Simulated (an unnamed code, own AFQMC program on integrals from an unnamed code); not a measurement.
# CN (doublet): quantum Monte Carlo beside coupled cluster as a free ligand, def2-SVP, part 2 of 2

unnamed code, Gaussian basis, and an in-house AFQMC program on its integrals; all values are calculated; def2-SVP, frozen cores. The steps go on from the part before.

## Step 14: CCSD(T) on UHF

File in.yaml:

```yaml
crystal:
  periodic: [false, false, false]
  atoms:
    - {symbol: C, position_ang: [0.345285, 1.907687, -0.328251]}
    - {symbol: N, position_ang: [0.033715, 2.955713, -0.736449]}
basis:
  gaussian: {orbitals: def2-SVP}
magnetization: {spin_polarized: true, initial_magnetization: 1}
correlation: {method: ccsd_t, electrons: outside_noble_gas, hamiltonian_folder: ham}
```

The run is started by

```sh
$ dft run in.yaml --threads 3 --pin off --events-out ev --progress --plain --max-ram 31488MiB --backend cuda --devices 0, --max-vram 37GiB
```

Standard output (excerpt; [...] marks lines left out):

```text
Functional definition: HF
  name "HF"
  cite "Fock, Z. Phys. 61, 126 (1930) doi:10.1007/BF01340294"
  parent pbe
[...]
288 factors; integrals over basis functions are off by at most 9.1e-4 eV
[...]
mean field -2506.95690544 eV, -92.1289669987 hartree, gradient 9.1e-7 eV, S^2 1.157331; 8 other end points of the search recorded, 0 dependent functions left out
[...]
2 core orbitals not correlated: weight in the atoms' cores, before any rotation towards them, 1.000 or more for the frozen orbitals, at most 0.000 for the correlated occupied ones
reference -2506.95690544 eV, -92.1289669987 hartree; 5, 4 occupied and 21, 22 virtual orbitals, 288 factors
second order -6.01755687 eV of doubles, -0.00000000 eV of singles
cycle   1  -7.11357353 eV  change    2.8e-6 eV  update   1.1e-6
perturbative correction -0.33069129 eV, -0.0121526808 hartree
Total energy: -2514.40117026 eV, -92.4025386848 hartree
```

Wall time 3.1 s (1 × NVIDIA H100 80GB HBM3 with 3 threads of AMD EPYC 7R13 (Zen 3), shared host); peak host memory 1.5 GiB.

From the report: ⟨S²⟩ of the determinant 1.157 (pure doublet: 0.75); correlation -7.4443 eV; T1 0.088; largest double amplitude 0.11.

This run also writes the integrals to the folder ham.

## Step 15: CCSDT(Q) on UHF

in.yaml: that of step 14 with these lines changed.

```diff
@@ -8,2 +8,2 @@
 magnetization: {spin_polarized: true, initial_magnetization: 1}
-correlation: {method: ccsd_t, electrons: outside_noble_gas, hamiltonian_folder: ham}
+correlation: {method: ccsdt_q, electrons: outside_noble_gas}
```

Launched as before.

Standard output (excerpt; [...] marks lines left out):

```text
Functional definition: HF
  name "HF"
  cite "Fock, Z. Phys. 61, 126 (1930) doi:10.1007/BF01340294"
  parent pbe
[...]
496 factors; integrals over basis functions are off by at most 1.0e-7 eV
[...]
mean field -2506.95692199 eV, -92.1289676068 hartree, gradient 7.9e-7 eV, S^2 1.157330; 8 other end points of the search recorded, 0 dependent functions left out
[...]
reference -2506.95692199 eV, -92.1289676068 hartree; 5, 4 occupied and 21, 22 virtual orbitals, 496 factors
second order -6.01756122 eV of doubles, -0.00000000 eV of singles
cycle   1  -6.15491338 eV  change   -1.4e-1 eV  update   1.2e-1
[...]
cycle  22  -7.51265990 eV  change   -1.0e-6 eV  update   2.8e-7
perturbative correction -0.05308836 eV, -0.0019509613 hartree
Total energy: -2514.52267025 eV, -92.4070037271 hartree
```

Run time: 4.6 s. Hardware: 1 × NVIDIA H100 80GB HBM3 with 3 threads of AMD EPYC 7R13 (Zen 3), shared host; peak host memory 1.5 GiB.

From the report: ⟨S²⟩ of the determinant 1.157 (pure doublet: 0.75); correlation -7.5657 eV; T1 0.097; largest double amplitude 0.12.

## Step 16: CCSDTQ on UHF

in.yaml: that of step 15 with these lines changed.

```diff
@@ -8,2 +8,2 @@
 magnetization: {spin_polarized: true, initial_magnetization: 1}
-correlation: {method: ccsdt_q, electrons: outside_noble_gas}
+correlation: {method: ccsdtq, electrons: outside_noble_gas}
```

The command is unchanged.

Standard output (excerpt; [...] marks lines left out):

```text
Functional definition: HF
  name "HF"
  cite "Fock, Z. Phys. 61, 126 (1930) doi:10.1007/BF01340294"
  parent pbe
[...]
496 factors; integrals over basis functions are off by at most 1.0e-7 eV
[...]
mean field -2506.95692199 eV, -92.1289676068 hartree, gradient 7.9e-7 eV, S^2 1.157330; 8 other end points of the search recorded, 0 dependent functions left out
[...]
2 core orbitals not correlated: weight in the atoms' cores, before any rotation towards them, 1.000 or more for the frozen orbitals, at most 0.000 for the correlated occupied ones
reference -2506.95692199 eV, -92.1289676068 hartree; 5, 4 occupied and 21, 22 virtual orbitals, 496 factors
second order -6.01756122 eV of doubles, -0.00000000 eV of singles
cycle   1  -6.15491338 eV  change   -1.4e-1 eV  update   1.2e-1
[...]
cycle  24  -7.55044587 eV  change   -4.0e-7 eV  update   3.9e-7
Total energy: -2514.50736786 eV, -92.4064413746 hartree
```

It took 20 s on 1 × NVIDIA H100 80GB HBM3 with 3 threads of AMD EPYC 7R13 (Zen 3), shared host; peak host memory 1.5 GiB.

From the report: ⟨S²⟩ of the determinant 1.157 (pure doublet: 0.75); correlation -7.5504 eV; T1 0.097; largest double amplitude 0.12.

## Step 17: CCSD(T) on UHF

File in.yaml:

```yaml
crystal:
  periodic: [false, false, false]
  atoms:
    - {symbol: C, position_ang: [0.345285, 1.907687, -0.328251]}
    - {symbol: N, position_ang: [0.033715, 2.955713, -0.736449]}
basis:
  gaussian: {orbitals: def2-TZVPP}
magnetization: {spin_polarized: true, initial_magnetization: 1}
correlation: {method: ccsd_t, electrons: outside_noble_gas}
```

Same command.

Standard output (excerpt; [...] marks lines left out):

```text
Functional definition: HF
  name "HF"
  cite "Fock, Z. Phys. 61, 126 (1930) doi:10.1007/BF01340294"
  parent pbe
[...]
393 factors; integrals over basis functions are off by at most 1.3e-3 eV
[...]
mean field -2509.94398972 eV, -92.2387403211 hartree, gradient 3.3e-6 eV, S^2 1.141013; 7 other end points of the search recorded, 0 dependent functions left out
[...]
2 core orbitals not correlated: weight in the atoms' cores, before any rotation towards them, 1.000 or more for the frozen orbitals, at most 0.000 for the correlated occupied ones
reference -2509.94398972 eV, -92.2387403211 hartree; 5, 4 occupied and 55, 56 virtual orbitals, 393 factors
second order -7.45735556 eV of doubles, -0.00000000 eV of singles
cycle   1  -8.46929111 eV  change    1.9e-6 eV  update   3.3e-6
perturbative correction -0.49474073 eV, -0.0181813866 hartree
Total energy: -2518.90802156 eV, -92.5681624153 hartree
```

Run time: 3.7 s. Hardware: 1 × NVIDIA H100 80GB HBM3 with 3 threads of AMD EPYC 7R13 (Zen 3), shared host; peak host memory 1.5 GiB.

From the report: ⟨S²⟩ of the determinant 1.141 (pure doublet: 0.75); correlation -8.9640 eV; T1 0.088; largest double amplitude 0.08.

## Step 18: CCSD(T) on UHF

in.yaml: that of step 17 with these lines changed.

```diff
@@ -6,3 +6,3 @@
 basis:
-  gaussian: {orbitals: def2-TZVPP}
+  gaussian: {orbitals: "def2-QZVPP.json"}
 magnetization: {spin_polarized: true, initial_magnetization: 1}
```

Launched as before.

Standard output (excerpt; [...] marks lines left out):

```text
Functional definition: HF
  name "HF"
  cite "Fock, Z. Phys. 61, 126 (1930) doi:10.1007/BF01340294"
  parent pbe
[...]
710 factors; integrals over basis functions are off by at most 8.5e-4 eV
[...]
mean field -2510.04195844 eV, -92.2423406053 hartree, gradient 4.4e-6 eV, S^2 1.141556; 7 other end points of the search recorded, 0 dependent functions left out
[...]
2 core orbitals not correlated: weight in the atoms' cores, before any rotation towards them, 1.000 or more for the frozen orbitals, at most 0.000 for the correlated occupied ones
reference -2510.04195844 eV, -92.2423406053 hartree; 5, 4 occupied and 107, 108 virtual orbitals, 710 factors
second order -7.99114220 eV of doubles, -0.00000000 eV of singles
cycle   1  -8.91840202 eV  change    1.1e-7 eV  update   5.2e-6
perturbative correction -0.54101528 eV, -0.0198819449 hartree
Total energy: -2519.50137574 eV, -92.5899677792 hartree
```

It took 7.5 s on 1 × NVIDIA H100 80GB HBM3 with 3 threads of AMD EPYC 7R13 (Zen 3), shared host; peak host memory 1.5 GiB.

From the report: ⟨S²⟩ of the determinant 1.142 (pure doublet: 0.75); correlation -9.4594 eV; T1 0.088; largest double amplitude 0.06.

## Step 19: Phaseless AFQMC, CISD trial on UHF

It reads the integrals that the CCSD(T) run on this determinant wrote.

The run is started by

```sh
$ afqmc ham --method phaseless --trial cisd --walkers 4000 --populations 20 --least-time 60 --time-step 0.005 --steps-per-block 50 --equilibration-blocks 56 --max-blocks 4000 --target-error 0.00018 --factor-cut 1e-05 --start spin_pure --seed 1035 --release-times 0.24,0.51,0.99,1.62,2.4 --release-step 0.03 --release-every 3 --taylor-order 6
```

Standard output:

```text
orbitals 26  electrons 5 4  factors 190 of 288
reference energy -92.12896700 Eh
CCSD correlation -0.26141850 Eh in 15 cycles, weight of the determinant in the CISD state 0.7615
energy of the start -92.365858 Eh
 block  time / (1/Eh)  mean weight  energy / Eh
     1     0.250  1.0001  -92.379146
     2     0.500  1.0002  -92.389142
     3     0.750  1.0002  -92.393344
     4     1.000  0.9998  -92.396732
     5     1.250  0.9999  -92.399058
     6     1.500  0.9996  -92.399624
     7     1.750  0.9997  -92.399948
     8     2.000  1.0002  -92.401604
     9     2.250  1.0002  -92.402277
    10     2.500  0.9998  -92.404407
    11     2.750  0.9997  -92.404650
    21     5.250  1.0000  -92.405826
    31     7.750  0.9999  -92.403632
    41    10.250  1.0001  -92.405823
    51    12.750  0.9999  -92.405009
    61    15.250  1.0000  -92.406221
    71    17.750  0.9998  -92.403165
    81    20.250  1.0001  -92.405987
    91    22.750  0.9999  -92.403767
   101    25.250  0.9997  -92.406561
   111    27.750  0.9998  -92.407002
   121    30.250  1.0002  -92.403905
   131    32.750  0.9998  -92.405671
   141    35.250  0.9998  -92.406456
   151    37.750  0.9999  -92.404917
   161    40.250  0.9999  -92.404715
   171    42.750  0.9998  -92.408756
   181    45.250  1.0001  -92.407549
   191    47.750  1.0000  -92.403960
   201    50.250  1.0006  -92.402653
   211    52.750  0.9997  -92.404613
   221    55.250  0.9999  -92.406049
   231    57.750  1.0001  -92.403716
   241    60.250  0.9998  -92.405294
   251    62.750  1.0000  -92.404965
   261    65.250  0.9997  -92.406139
   271    67.750  0.9998  -92.406825
   281    70.250  1.0001  -92.403637
   291    72.750  1.0005  -92.405873
   301    75.250  1.0003  -92.404683
   311    77.750  1.0002  -92.405647
   321    80.250  0.9999  -92.406738
   331    82.750  0.9998  -92.403775
   341    85.250  0.9998  -92.403824
   351    87.750  1.0000  -92.406566
   361    90.250  0.9997  -92.405829
   371    92.750  0.9999  -92.404236
   381    95.250  1.0000  -92.406466
   391    97.750  0.9998  -92.406224
   401   100.250  1.0001  -92.407531
error from the spread of 20 populations
released: time / (1/Eh)  energy / Eh  error  mean overlap
  0.24  -92.406121  0.000183  0.9991
  0.51  -92.406871  0.000167  0.9987
  0.99  -92.407265  0.000193  0.9983
  1.62  -92.407299  0.000162  0.9990
  2.40  -92.407518  0.000179  0.9966
energy -92.405505 +/- 0.000178 Eh
```

Energy -2514.4819 ± 0.0048 eV. Caveats: constraint bias not in the error.

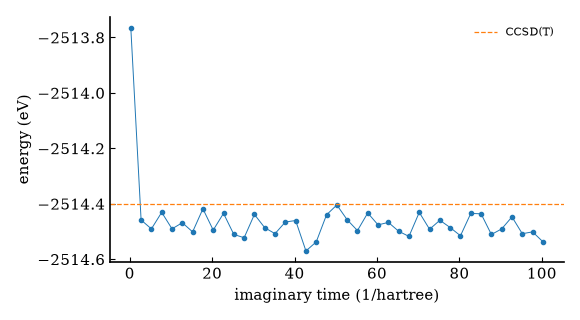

Block energies along the walk.

## Step 20: Phaseless AFQMC, single-determinant trial on UHF

It reads the integrals that the CCSD(T) run on this determinant wrote.

The run is started by

```sh
$ afqmc ham --method phaseless --trial hf --walkers 4000 --populations 20 --least-time 40 --time-step 0.005 --steps-per-block 20 --equilibration-blocks 224 --max-blocks 4000 --target-error 0.0009000000000000001 --factor-cut 1e-05 --start spin_pure --seed 976 --taylor-order 6
```

Standard output:

```text
orbitals 26  electrons 5 4  factors 190 of 288
reference energy -92.12896700 Eh
CCSD correlation -0.26141850 Eh in 15 cycles, weight of the determinant in the CISD state 0.7615
energy of the start -92.144211 Eh
 block  time / (1/Eh)  mean weight  energy / Eh
     1     0.100  1.0016  -92.211248
     2     0.200  1.0020  -92.255630
     3     0.300  1.0018  -92.287338
     4     0.400  1.0013  -92.314302
     5     0.500  1.0014  -92.333587
     6     0.600  1.0013  -92.347072
     7     0.700  1.0007  -92.358471
     8     0.800  1.0007  -92.361859
     9     0.900  1.0007  -92.367202
    10     1.000  1.0009  -92.372890
    17     1.700  1.0003  -92.395770
    33     3.300  0.9999  -92.394696
    49     4.900  0.9997  -92.399843
    65     6.500  1.0000  -92.404858
    81     8.100  1.0002  -92.398693
    97     9.700  1.0001  -92.400342
   113    11.300  0.9997  -92.406181
   129    12.900  1.0000  -92.404550
   145    14.500  0.9998  -92.407848
   161    16.100  0.9997  -92.419423
   177    17.700  0.9998  -92.402141
   193    19.300  1.0005  -92.404640
   209    20.900  0.9993  -92.420086
   225    22.500  0.9997  -92.405025
   241    24.100  0.9996  -92.411486
   257    25.700  1.0000  -92.407614
   273    27.300  1.0001  -92.424902
   289    28.900  0.9999  -92.408442
   305    30.500  0.9995  -92.414806
   321    32.100  1.0001  -92.418243
   337    33.700  1.0003  -92.416688
   353    35.300  1.0001  -92.410631
   369    36.900  0.9999  -92.410045
   385    38.500  1.0001  -92.413142
   401    40.100  1.0003  -92.410932
   417    41.700  0.9994  -92.409221
   433    43.300  1.0001  -92.409952
   449    44.900  0.9998  -92.409018
   465    46.500  1.0001  -92.412141
   481    48.100  0.9995  -92.410062
   497    49.700  1.0000  -92.410587
   513    51.300  1.0000  -92.412735
   529    52.900  0.9998  -92.414596
   545    54.500  0.9997  -92.415629
   561    56.100  1.0000  -92.404098
   577    57.700  0.9999  -92.406908
   593    59.300  0.9998  -92.421201
   609    60.900  1.0005  -92.423274
   625    62.500  0.9999  -92.404748
   641    64.100  0.9997  -92.416577
   657    65.700  1.0003  -92.406951
error from the spread of 20 populations
energy -92.412790 +/- 0.000857 Eh
```

Energy -2514.6801 ± 0.0233 eV. Caveats: constraint bias not in the error.

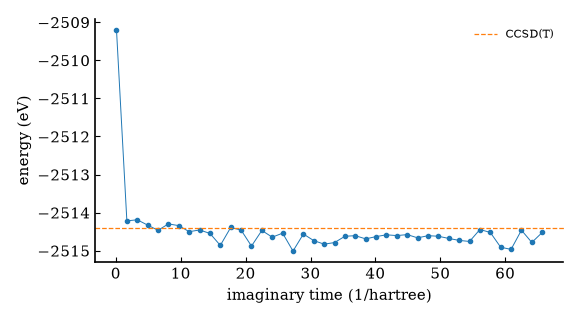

Block energies along the walk.

## Step 21: Free-projection AFQMC, CISD trial on UHF

It reads the integrals that the CCSD(T) run on this determinant wrote.

The run is started by

```sh
$ afqmc ham --method free --trial cisd --walkers 4000 --time-step 0.03 --max-blocks 4000 --target-error 0.00036 --factor-cut 1e-05 --seed 585 --times 0,0.3,0.6,1.2,1.8,2.4,3.6,4.8,6 --taylor-order 8
```

Standard output:

```text
orbitals 26  electrons 5 4  factors 190 of 288
reference energy -92.12896700 Eh
CCSD correlation -0.26141850 Eh in 15 cycles, weight of the determinant in the CISD state 0.7615
repeat  energy at the last time / Eh  error
    10  -92.403143  0.001507
    20  -92.404343  0.001106
    30  -92.405062  0.000888
    40  -92.405645  0.000715
    50  -92.405913  0.000611
    60  -92.405919  0.000553
    70  -92.406235  0.000508
    80  -92.406486  0.000485
    90  -92.406513  0.000451
   100  -92.406598  0.000426
   110  -92.406488  0.000396
   120  -92.406567  0.000371
   130  -92.406678  0.000369
   140  -92.406577  0.000364
   150  -92.406421  0.000366
   160  -92.406403  0.000347
time / (1/Eh)  energy / Eh  error  mean overlap
  0.00  -92.390402  0.000046  1.3134
  0.30  -92.399666  0.000052  1.3141
  0.60  -92.402645  0.000069  1.3172
  1.20  -92.404772  0.000072  1.3232
  1.80  -92.405402  0.000093  1.3311
  2.40  -92.405785  0.000105  1.3380
  3.60  -92.405913  0.000173  1.3589
  4.80  -92.406315  0.000222  1.3756
  6.00  -92.406407  0.000345  1.3903
energy -92.406407 +/- 0.000345 Eh
```

Energy -2514.5064 ± 0.0094 eV. Caveats: remainder of the start not in the error; start is not spin pure.

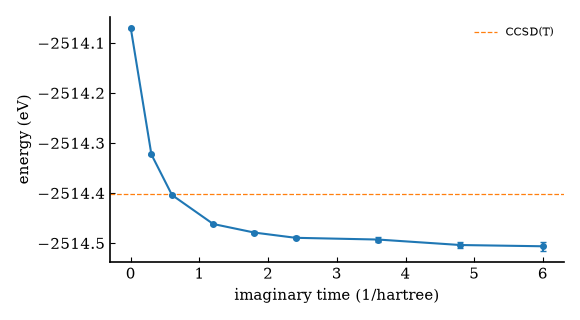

Energy against projection time, with error bars.

## Step 22: AFQMC on the ladder

On the ROHF determinant, counted from CCSDTQ (a yardstick, not exact):

```tsv
level	energy (eV)	from CCSDTQ (meV)	statistical error (meV)
HF	-2506.4764	+8030.6	
MP2	-2513.7646	+742.4	
CCSD	-2514.0718	+435.2	
CCSD(T)	-2514.4415	+65.6	
CCSDT(Q)	-2514.5121	-5.1	
CCSDTQ	-2514.5070	0.0	
Phaseless AFQMC, CISD trial, step 0.005, 4000 walkers	-2514.4492	+57.8	4.8
Phaseless AFQMC, single-determinant trial, step 0.005, 4000 walkers	-2514.3957	+111.3	24.3
Free-projection AFQMC, CISD trial, step 0.03, 4000 walkers	-2514.5143	-7.3	9.6
```

On the UHF determinant, counted from CCSDTQ (a yardstick, not exact):

```tsv
level	energy (eV)	from CCSDTQ (meV)	statistical error (meV)
HF	-2506.9569	+7550.5	
MP2	-2512.9745	+1532.9	
CCSD	-2514.0705	+436.9	
CCSD(T)	-2514.4012	+106.2	
CCSDT(Q)	-2514.5227	-15.3	
CCSDTQ	-2514.5074	0.0	
Phaseless AFQMC, CISD trial, step 0.005, 4000 walkers	-2514.4819	+25.5	4.8
Phaseless AFQMC, single-determinant trial, step 0.005, 4000 walkers	-2514.6801	-172.7	23.3
Free-projection AFQMC, CISD trial, step 0.03, 4000 walkers	-2514.5064	+0.9	9.4
```

The functionals' totals stand on their own zeros and serve differences with other points: PBE -2517.987 eV; r2SCAN -2519.419 eV; PBE0 -2517.753 eV; B3LYP -2520.821 eV; wB97M-V -2519.972 eV; B2PLYP -2518.545 eV.

## Step 23: Outcome

This closing draws on all 2 parts.

```
                                                     quantity              value
                                  CCSD(T) on ROHF from CCSDTQ          +65.6 meV
              Phaseless AFQMC, CISD trial on ROHF from CCSDTQ    +57.8 ± 4.8 meV
Phaseless AFQMC, single-determinant trial on ROHF from CCSDTQ  +111.3 ± 24.3 meV
        Free-projection AFQMC, CISD trial on ROHF from CCSDTQ     -7.3 ± 9.6 meV
                                   CCSD(T) on UHF from CCSDTQ         +106.2 meV
               Phaseless AFQMC, CISD trial on UHF from CCSDTQ    +25.5 ± 4.8 meV
 Phaseless AFQMC, single-determinant trial on UHF from CCSDTQ  -172.7 ± 23.3 meV
         Free-projection AFQMC, CISD trial on UHF from CCSDTQ     +0.9 ± 9.4 meV
```

In words: On ROHF the phaseless walk with the CISD trial lies +57.8 meV from CCSDTQ, 12 times its error bar. Free projection has no constraint; at the last time it gives -7.3 ± 9.6 meV. On UHF the phaseless walk with the CISD trial lies +25.5 meV from CCSDTQ, 5 times its error bar. A single-determinant trial moves the result by -198.2 meV. Free projection has no constraint; at the last time it gives +0.9 ± 9.4 meV, and from a start that isn't spin pure other spins can mix in. Error bars are statistical and leave out the constraint, the time step and what remains of the start.
